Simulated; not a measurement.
Field-gradient calculation, with input and output: ReH$_{4}$NO$_{4}$

ReH$_{4}$NO$_{4}$ (I4₁/a, 20 atoms in the cell), computed with DFT, PBE, dispersion d3bjatm, plane waves, PAW, no spin polarisation.

The structure derives from an entry of the Crystallography Open Database. Figures and captions count atoms from 1; the log counts them from 0 in places.

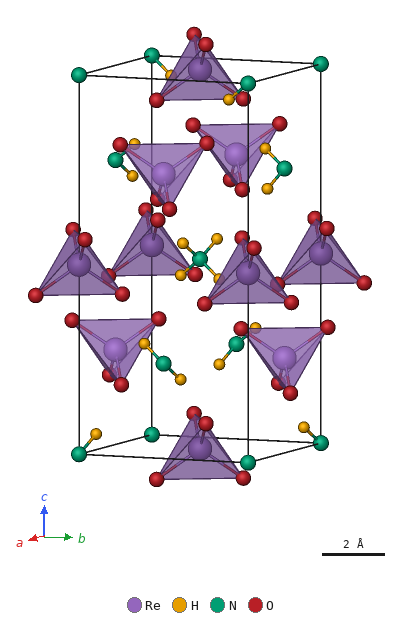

Fig. 1: The structure as given in the input (polyhedral view of the cell 2 times as large as that of the calculation, set on its symmetry axes, seen slightly off an axis; polyhedra are completed across the faces of the cell).

**Key numbers**

- outcome: converged
- space group (tolerance 0.01 Å): I4₁/a (88)
- electrons treated: 96
- free energy: −27175.3199 eV
- Fermi energy: 3.627 eV
- gap on the k-point mesh: 4.29 eV
- pressure: 2.09 GPa
- field gradient V_zz (10²¹ V/m²): Re 2.72, Re 2.72, H 3.05, H 3.05, H 3.05, H 3.05, H 3.05, H 3.05 (the first 8 of 20 sites)
- largest force (length of the vector): 0.442 eV/Å
- hardware: 1 thread of Arm Neoverse V2, 24 GiB of memory available, shared host
- wall time: 21 s
- peak memory: 0.63 GiB

**Remarks**

Settings chosen away from the usual ones: scf.n_extra_bands = 1, hamiltonian.dispersion = "d3bjatm". Warnings of the run: the field gradients leave out spin–orbit coupling. Spin–orbit coupling is left out, which matters for Re.

**The input**
```yaml
crystal:
  lattice:
    - [-3.000455, 3.000455, 6.2233]
    - [3.000455, -3.000455, 6.2233]
    - [3.000455, 3.000455, -6.2233]
  atoms:
    - { symbol: Re, position: [0.25, 0.75, 0.5] }
    - { symbol: Re, position: [0.5, 0.5, 0.0] }
    - { symbol: H, position: [0.66517, 0.25365, 0.32372] }
    - { symbol: H, position: [0.00365, 0.17993, 0.08848] }
    - { symbol: H, position: [0.92993, 0.34145, 0.67628] }
    - { symbol: H, position: [0.09145, 0.91517, 0.91152] }
    - { symbol: H, position: [0.08483, 0.99635, 0.17628] }
    - { symbol: H, position: [0.74635, 0.07007, 0.41152] }
    - { symbol: H, position: [0.82007, 0.90855, 0.82372] }
    - { symbol: H, position: [0.65855, 0.33483, 0.58848] }
    - { symbol: "N", position: [0.75, 0.25, 0.5] }
    - { symbol: "N", position: [0.0, 0.0, 0.0] }
    - { symbol: O, position: [0.29349, 0.87419, 0.8263] }
    - { symbol: O, position: [0.62419, 0.29789, 0.0807] }
    - { symbol: O, position: [0.04789, 0.46719, 0.1737] }
    - { symbol: O, position: [0.21719, 0.54349, 0.9193] }
    - { symbol: O, position: [0.45651, 0.37581, 0.6737] }
    - { symbol: O, position: [0.12581, 0.95211, 0.4193] }
    - { symbol: O, position: [0.70211, 0.78281, 0.3263] }
    - { symbol: O, position: [0.53281, 0.70651, 0.5807] }
kpoints:
  mp_grid: { grid: [5, 5, 5] }
scf:
  occupations: { method: fermi_dirac, width: 0.02 }
  n_extra_bands: 1
hamiltonian:
  xc: pbe
  pseudopotentials: { kind: paw }
  dispersion: d3bjatm
output:
  forces: true
  stress: true
  populations: true
  efg:
    quadrupole_moments_barn: { Re: 2.18, H: 0.00285783, "N": 0.02044, O: -0.02558 }
    contact_densities: true
```

Run as:
```bash
dft run input.yaml --threads 1 --pin off --max-ram 2560MiB --backend cpu --events-out ev --progress --plain --runs-dir out
```

**The program's output**
```
scf.n_extra_bands = 1 over 48 filled bands (N_el = 96.0): the run solves 49 bands
Re: output.efg is read without spin–orbit coupling, which moves field gradients at and beside such atoms by some per cent and up to a factor of two; PAW files take it under magnetization.noncollinear and magnetization.spin_orbit
Engine: dft, aarch64-unknown-linux-gnu
Pseudopotentials: kind: paw
Pseudopotential: Re, paw, valence charge 15, recommended cutoff 420 eV (normal), Re.paw
Pseudopotential: H, paw, valence charge 1, recommended cutoff 420 eV (normal), H.paw
Pseudopotential: N, paw, valence charge 5, recommended cutoff 420 eV (normal), N.paw
Pseudopotential: O, paw, valence charge 6, recommended cutoff 420 eV (normal), O.paw
Functional definition: PBE
  parameter kappa = 0.804
  parameter beta = 0.06672455060314922
  exchange = pbe_x(kappa = kappa, mu = beta*pi^2/3)
  correlation = pbe_c(beta = beta)
Crystal: 20 atoms, lattice volume = 224.107 Å³
Basis set: ecut = 420 eV, 4349 PW (Γ), exchange–correlation on 108×108×108 points (8 copies of the dense FFT grid, shifted against one another)
Bands: 49, of which v1, the nominal top of the filled ones, is band 48 counted from 1 (47 counted from 0)
Symmetry: 8 space group operations
Space group: I41/a (ITA 88), of the structure as read, at distance tolerance 6.1e-5 Å
k-points: 21 of 125
Non-local potential: Re, projectors of the file, l = 0: 3, l = 1: 2, l = 2: 2, l = 3: 1
Non-local potential: H, projectors of the file, l = 0: 2, l = 1: 1
Non-local potential: N, projectors of the file, l = 0: 2, l = 1: 2, l = 2: 1
Non-local potential: O, projectors of the file, l = 0: 2, l = 1: 2, l = 2: 1
PAW form: soft (Blöchl's): semilocal exchange-correlation on the pseudo side does not see the compensation charge
PAW one-centre angular grid: Re, 590 points (default); XC on 64 Gauss nodes
PAW one-centre angular grid: H, 110 points (default); XC on 64 Gauss nodes
PAW one-centre angular grid: N, 110 points (default); XC on 64 Gauss nodes
PAW one-centre angular grid: O, 110 points (default); XC on 64 Gauss nodes
Initial density: superposition of atomic densities (neutral atoms: chi_scale 0, normalization atom), corrected by the library's trained network
Initial wavefunctions: pseudopotential atomic-orbital guess
Functional: x = pbe(κ = 0.804, μ = 0.2195149727645171), c = pbe(β = 0.06672455060314922)
SCF iter   1: F=—  HF=-27175.345338 eV  |F-HF|=—  |Δ(HF+E_count)|=         —  Δρ=3.39e-3  dr2=5.41e-2  ethr=1.77e-3  ⟨swp⟩=6.3  Hψ=4490  notcnv=0
preconditioner: auto → Resta (q_TF=auto, 2.369 Å⁻¹)  ε∞=5.3  [insulator: Δε(μ)=4.291 eV  Ē_g=10.731 eV  σ=0.020 eV  W_gap=1.00  n_scr=44 (ndim 8)  ℏωp=22.2 eV  f_vac=0.171  D(μ)=0.00/eV (n_scr^D=0)  ε∞_Penn≈5.3]
SCF iter   2: F=—  HF=-27175.329114 eV  |F-HF|=—  |Δ(HF+E_count)|=   1.62e-2  Δρ=2.14e-3  dr2=1.98e-2  ethr=5.64e-5  ⟨swp⟩=2.1  Hψ=1856  notcnv=0
SCF iter   3: F=—  HF=-27175.323763 eV  |F-HF|=—  |Δ(HF+E_count)|=   5.35e-3  Δρ=2.79e-3  dr2=2.07e-2  ethr=2.06e-5  ⟨swp⟩=2.6  Hψ=1860  notcnv=0
SCF iter   4: F=—  HF=-27175.319935 eV  |F-HF|=—  |Δ(HF+E_count)|=   3.83e-3  Δρ=5.39e-4  dr2=8.21e-4  ethr=2.06e-5  ⟨swp⟩=2.1  Hψ=1693  notcnv=0
SCF iter   5: F=—  HF=-27175.319899 eV  |F-HF|=—  |Δ(HF+E_count)|=   3.65e-5  Δρ=1.80e-4  dr2=7.94e-5  ethr=8.55e-7  ⟨swp⟩=2.1  Hψ=1638  notcnv=0
SCF iter   6: F=—  HF=-27175.319860 eV  |F-HF|=—  |Δ(HF+E_count)|=   3.83e-5  Δρ=8.68e-5  dr2=1.57e-5  ethr=8.27e-8  ⟨swp⟩=2.0  Hψ=1869  notcnv=0
SCF iter   7: F=—  HF=-27175.319861 eV  |F-HF|=—  |Δ(HF+E_count)|=   4.38e-7  Δρ=1.96e-5  dr2=9.61e-7  ethr=1.64e-8  ⟨swp⟩=2.0  Hψ=1703  notcnv=0
SCF iter   8: F=—  HF=-27175.319862 eV  |F-HF|=—  |Δ(HF+E_count)|=   8.43e-7  Δρ=6.70e-6  dr2=1.12e-7  ethr=1.00e-9  ⟨swp⟩=2.0  Hψ=1869  notcnv=0
SCF iter   9: F=-27175.319862 eV  HF=-27175.319862 eV  |F-HF|=7.63e-9  |Δ(HF+E_count)|=   1.71e-7  Δρ=1.34e-6  dr2=5.46e-9  ethr=1.04e-10  ⟨swp⟩=4.0  Hψ=3717  notcnv=0
SCF 1 converged in 9 iterations: F = -27175.319862 eV  dr2 = 5.46e-9
  greatest PAW one-centre occupation: 1.000 electrons in one spin orbital (limit 2), on the Re atom at site 1 (counted from 0), in its partial waves of l = 0
SCF converged after 9 iterations
Free energy (F): -27175.319862 eV
Harris-Foulkes:  -27175.319862 eV  (|F-HF|=7.63e-9)
Internal energy: -27175.319862 eV  (E = F + TS)
E sigma→0 (E₀):  -27175.319862 eV
Fermi energy:    3.626976 eV
--- Per-component energies (eV) ---
  E_band       = -1177.459143
  E_kinetic    = 2843.726955
  E_local      = -9060.224615  (includes V_loc(G=0)·N_el)
  E_nonlocal   = 580.811492
  E_hartree    = 3332.632141
  E_xc         = -1581.253432
  E_vxc        = -1592.972489  (∫ρ·V_xc dr)
  E_paw        = -18839.260060  (= ΣΔE_a)
  E_vpaw       = -614.074857  (= ΣTr[D̂ρ^β])
  E_aug_tail   = 0.009471  (compensation charges beyond the density's cutoff)
  E_ewald      = -4449.940907
  E_disp       = -1.820907  (pairwise vdW)
  E_smearing   = -0.000000  (= −TS)
  E_closure    = 0.000000  (closes the sum)
  Σ components = -27175.319862   (vs F -27175.319862, Δ=0.00e0)
--- Forces (eV/Å), atoms counted from 1 ---
  atom   1  Re     0.00000000     0.00000000     0.00000000
  atom   2  Re    -0.00000000     0.00000000    -0.00000000
  atom   3  H     -0.08109082    -0.21574384     0.37661451
  atom   4  H      0.21574384    -0.08109082     0.37661451
  atom   5  H      0.08109082     0.21574384     0.37661451
  atom   6  H     -0.21574384     0.08109082     0.37661451
  atom   7  H      0.08109082     0.21574384    -0.37661451
  atom   8  H     -0.21574384     0.08109082    -0.37661451
  atom   9  H     -0.08109082    -0.21574384    -0.37661451
  atom  10  H      0.21574384    -0.08109082    -0.37661451
  atom  11  N      0.00000000     0.00000000     0.00000000
  atom  12  N     -0.00000000    -0.00000000    -0.00000000
  atom  13  O      0.28215335     0.13939975    -0.28630874
  atom  14  O     -0.13939975     0.28215335    -0.28630874
  atom  15  O     -0.28215335    -0.13939975    -0.28630874
  atom  16  O      0.13939975    -0.28215335    -0.28630874
  atom  17  O     -0.28215335    -0.13939975     0.28630874
  atom  18  O      0.13939975    -0.28215335     0.28630874
  atom  19  O      0.28215335     0.13939975     0.28630874
  atom  20  O     -0.13939975     0.28215335     0.28630874
  max |Σ_I F_I| component: 2.78e-16 eV/Å
--- Stress (GPa, compression-positive) ---
        2.019245       0.000000       0.000000
       -0.000000       2.019245       0.000000
        0.000000       0.000000       2.230148
  P = ⅓ Tr σ = 2.0895 GPa (20.895 kbar)
--- PAW observables at the nuclei: V_zz in 10²¹ V/m², potentials from the cell's mean, atoms counted from 1 ---
  atom   1  Re V_zz =    +2.723429   η = 0.0000   by run symmetry: allowed   C_q = +143.5578 MHz
            electrostatic potential = -15115.789372 V   contact ρ = 9543710.539192 e/Å³
  atom   2  Re V_zz =    +2.723429   η = 0.0000   by run symmetry: allowed   C_q = +143.5578 MHz
            electrostatic potential = -15115.789372 V   contact ρ = 9543710.539192 e/Å³
  atom   3  H  V_zz =    +3.052648   η = 0.0106   by run symmetry: allowed   C_q = +0.2109 MHz
            electrostatic potential = -36.589461 V   contact ρ = 3.027315 e/Å³
  atom   4  H  V_zz =    +3.052648   η = 0.0106   by run symmetry: allowed   C_q = +0.2109 MHz
            electrostatic potential = -36.589461 V   contact ρ = 3.027315 e/Å³
  atom   5  H  V_zz =    +3.052648   η = 0.0106   by run symmetry: allowed   C_q = +0.2109 MHz
            electrostatic potential = -36.589461 V   contact ρ = 3.027315 e/Å³
  atom   6  H  V_zz =    +3.052648   η = 0.0106   by run symmetry: allowed   C_q = +0.2109 MHz
            electrostatic potential = -36.589461 V   contact ρ = 3.027315 e/Å³
  atom   7  H  V_zz =    +3.052648   η = 0.0106   by run symmetry: allowed   C_q = +0.2109 MHz
            electrostatic potential = -36.589461 V   contact ρ = 3.027315 e/Å³
  atom   8  H  V_zz =    +3.052648   η = 0.0106   by run symmetry: allowed   C_q = +0.2109 MHz
            electrostatic potential = -36.589461 V   contact ρ = 3.027315 e/Å³
  atom   9  H  V_zz =    +3.052648   η = 0.0106   by run symmetry: allowed   C_q = +0.2109 MHz
            electrostatic potential = -36.589461 V   contact ρ = 3.027315 e/Å³
  atom  10  H  V_zz =    +3.052648   η = 0.0106   by run symmetry: allowed   C_q = +0.2109 MHz
            electrostatic potential = -36.589461 V   contact ρ = 3.027315 e/Å³
  atom  11  N  V_zz =    -0.219832   η = 0.0000   by run symmetry: allowed   C_q = -0.1086 MHz
            electrostatic potential = -508.697899 V   contact ρ = 1410.764943 e/Å³
  atom  12  N  V_zz =    -0.219832   η = 0.0000   by run symmetry: allowed   C_q = -0.1086 MHz
            electrostatic potential = -508.697899 V   contact ρ = 1410.764943 e/Å³
  atom  13  O  V_zz =    +2.907255   η = 0.2211   by run symmetry: allowed   C_q = -1.7982 MHz
            electrostatic potential = -618.484333 V   contact ρ = 2160.001677 e/Å³
  atom  14  O  V_zz =    +2.907255   η = 0.2211   by run symmetry: allowed   C_q = -1.7982 MHz
            electrostatic potential = -618.484333 V   contact ρ = 2160.001677 e/Å³
  atom  15  O  V_zz =    +2.907255   η = 0.2211   by run symmetry: allowed   C_q = -1.7982 MHz
            electrostatic potential = -618.484333 V   contact ρ = 2160.001677 e/Å³
  atom  16  O  V_zz =    +2.907255   η = 0.2211   by run symmetry: allowed   C_q = -1.7982 MHz
            electrostatic potential = -618.484333 V   contact ρ = 2160.001677 e/Å³
  atom  17  O  V_zz =    +2.907255   η = 0.2211   by run symmetry: allowed   C_q = -1.7982 MHz
            electrostatic potential = -618.484333 V   contact ρ = 2160.001677 e/Å³
  atom  18  O  V_zz =    +2.907255   η = 0.2211   by run symmetry: allowed   C_q = -1.7982 MHz
            electrostatic potential = -618.484333 V   contact ρ = 2160.001677 e/Å³
  atom  19  O  V_zz =    +2.907255   η = 0.2211   by run symmetry: allowed   C_q = -1.7982 MHz
            electrostatic potential = -618.484333 V   contact ρ = 2160.001677 e/Å³
  atom  20  O  V_zz =    +2.907255   η = 0.2211   by run symmetry: allowed   C_q = -1.7982 MHz
            electrostatic potential = -618.484333 V   contact ρ = 2160.001677 e/Å³
--- Band table (eV; the first three rows and the last of 21) ---
  k-point 0: bands = ["-78.5165", "-78.5164", "-40.5867", "-40.5867", "-40.5858", "-40.5858", "-40.5736", "-40.5705", "-15.6311", "-15.2261", "-14.8180", "-14.7806", "-14.5396", "-14.4798", "-14.4798", "-14.4765", "-14.4490", "-14.4490", "-4.9070", "-4.6852", "-4.6842", "-4.6842", "-4.6774", "-4.6774", "-2.5561", "-2.4218", "-2.4218", "-2.4007", "-2.1815", "-1.9876", "-1.9865", "-1.9028", "-1.9028", "-1.7635", "-1.0751", "-0.9482", "0.3414", "0.3414", "0.4999", "0.7592", "0.8253", "0.8253", "1.0378", "1.1334", "1.1334", "1.2800", "1.4596", "1.4596", "5.7447"]
  k-point 1: bands = ["-78.5165", "-78.5165", "-40.5867", "-40.5867", "-40.5859", "-40.5858", "-40.5733", "-40.5708", "-15.5471", "-15.2498", "-14.9280", "-14.8577", "-14.5282", "-14.4855", "-14.4804", "-14.4470", "-14.4260", "-14.3812", "-4.8545", "-4.7842", "-4.7211", "-4.7102", "-4.6417", "-4.6171", "-2.5499", "-2.4547", "-2.3693", "-2.2503", "-2.1757", "-2.1167", "-2.0287", "-1.9699", "-1.8431", "-1.8037", "-1.0667", "-0.7911", "0.2692", "0.3208", "0.4414", "0.7545", "0.7795", "0.8832", "1.0621", "1.1415", "1.1829", "1.2468", "1.3663", "1.4419", "5.8714"]
  k-point 2: bands = ["-78.5165", "-78.5165", "-40.5865", "-40.5864", "-40.5862", "-40.5861", "-40.5725", "-40.5715", "-15.3593", "-15.2813", "-15.0819", "-14.9953", "-14.5074", "-14.4974", "-14.4735", "-14.4537", "-14.3620", "-14.3203", "-4.8340", "-4.8070", "-4.7466", "-4.7458", "-4.6414", "-4.6155", "-2.4807", "-2.4107", "-2.3605", "-2.2920", "-2.1185", "-2.0882", "-2.0378", "-1.9711", "-1.8935", "-1.8305", "-0.9275", "-0.7276", "0.2529", "0.3224", "0.3279", "0.5218", "0.7880", "0.8881", "1.1083", "1.1786", "1.2350", "1.2869", "1.2912", "1.3665", "6.0292"]
  k-point 20: bands = ["-78.5165", "-78.5165", "-40.5871", "-40.5870", "-40.5855", "-40.5854", "-40.5722", "-40.5719", "-15.3595", "-15.3478", "-15.0553", "-14.9689", "-14.4868", "-14.4816", "-14.4433", "-14.4428", "-14.3833", "-14.3617", "-4.7451", "-4.7340", "-4.7087", "-4.6968", "-4.6716", "-4.6403", "-2.6084", "-2.3815", "-2.3636", "-2.3590", "-2.2975", "-2.1717", "-1.9804", "-1.9794", "-1.9440", "-1.8957", "-0.7902", "-0.6882", "0.0902", "0.1420", "0.4312", "0.4485", "0.8222", "0.8901", "1.2531", "1.2943", "1.3318", "1.3550", "1.4091", "1.4261", "5.9287"]
--- Löwdin populations: 20 sites ---
  site symbol       q [e]
     0     Re     13.0446
     1     Re     13.0446
     2      H      0.6475
     3      H      0.6475
     4      H      0.6475
     5      H      0.6475
     6      H      0.6475
     7      H      0.6475
     8      H      0.6475
     9      H      0.6475
    10      N      5.5013
    11      N      5.5013
    12      O      6.6116
    13      O      6.6116
    14      O      6.6116
    15      O      6.6116
    16      O      6.6116
    17      O      6.6116
    18      O      6.6116
    19      O      6.6116
  spilling = 0.008700 (of n_electrons = 96.000000)
```

**File populations.tsv**
```
# site	symbol	l	j	q
# orbitals = lowdin
# n_electrons = 96.000000
# spilling = 0.008700
0	Re	0_5S	-	1.974520
0	Re	0_6S	-	0.432421
0	Re	1_5P	-	5.956528
0	Re	2_5D	-	4.681134
1	Re	0_5S	-	1.974520
1	Re	0_6S	-	0.432421
1	Re	1_5P	-	5.956528
1	Re	2_5D	-	4.681134
2	H	0_1S	-	0.647512
3	H	0_1S	-	0.647512
4	H	0_1S	-	0.647512
5	H	0_1S	-	0.647512
6	H	0_1S	-	0.647512
7	H	0_1S	-	0.647512
8	H	0_1S	-	0.647512
9	H	0_1S	-	0.647512
10	N	0_2S	-	1.271294
10	N	1_2P	-	4.229993
11	N	0_2S	-	1.271294
11	N	1_2P	-	4.229993
12	O	0_2S	-	1.840952
12	O	1_2P	-	4.770669
13	O	0_2S	-	1.840952
13	O	1_2P	-	4.770669
14	O	0_2S	-	1.840952
14	O	1_2P	-	4.770669
15	O	0_2S	-	1.840952
15	O	1_2P	-	4.770669
16	O	0_2S	-	1.840952
16	O	1_2P	-	4.770669
17	O	0_2S	-	1.840952
17	O	1_2P	-	4.770669
18	O	0_2S	-	1.840952
18	O	1_2P	-	4.770669
19	O	0_2S	-	1.840952
19	O	1_2P	-	4.770669
```

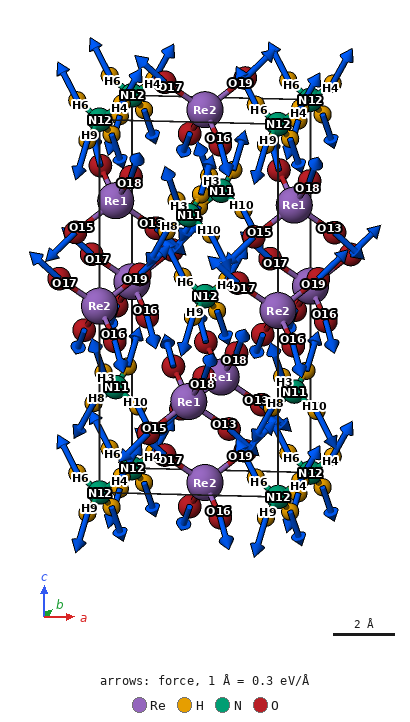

Fig. 2: Forces on the atoms as blue arrows (ball-and-stick view of the cell 2 times as large as that of the calculation, set on its symmetry axes, seen slightly off an axis; atoms are numbered from 1 in the order of the input). The largest act on all 8 H atoms (0.44 eV/Å); all 8 O atoms (0.43 eV/Å). The geometry is not a stationary point of this energy.

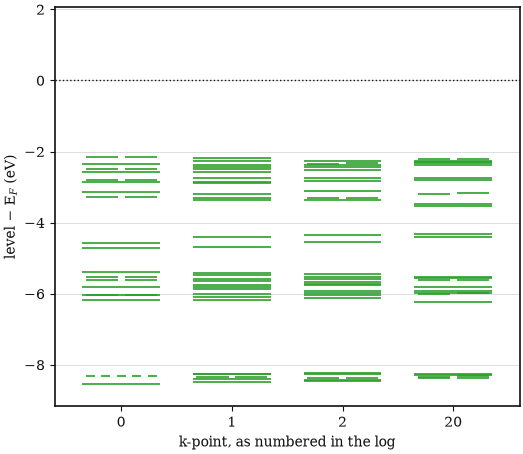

Fig. 3: Kohn–Sham levels near the Fermi level (dotted) at the few k-points that the log prints; levels within 0.02 eV of each other stand side by side. Among these points the highest filled and lowest empty levels are 4.29 eV apart, which is the gap on the mesh.
